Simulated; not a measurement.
# Dielectric function of ZnSe

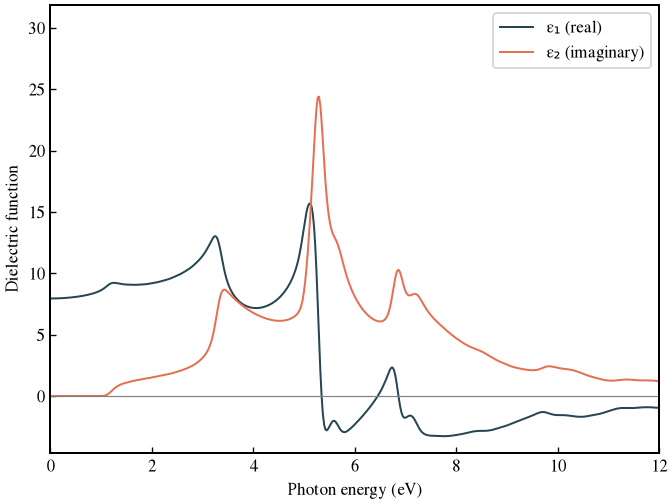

Stilleite (ZnSe) in the cubic space group F4̄3m; a = 5.668 Å. The program computed the response with PBEsol, for independent particles, on a mesh of 10 × 10 × 10 k-points with the bands interpolated in between, with Gaussian lines of 0.17 eV full width.

With the ions held still, the dielectric constant at zero frequency is 7.95; its root, 2.82, is the refractive index between the lattice vibrations and the gap. ε₂ is largest at 5.3 eV, where it reaches 24.4, with further clear peaks at 3.4 and 6.9 eV. ε₁ first turns negative at 5.3 eV. The smallest vertical gap is 1.17 eV.

Excitons are missing, so measured absorption is stronger near its onset. Local fields are left out too. The gap of PBEsol is as a rule too small: direct transitions that show just above it here may need more energy in the real crystal.

Cost of the run (SCF, optical response and bands, PBEsol, ZnSe, 2 atoms, k-mesh 7×7×7, cutoff 420 eV, dense mesh 10×10×10): 11 s of wall time on 4 threads of Arm Neoverse V1, shared host.
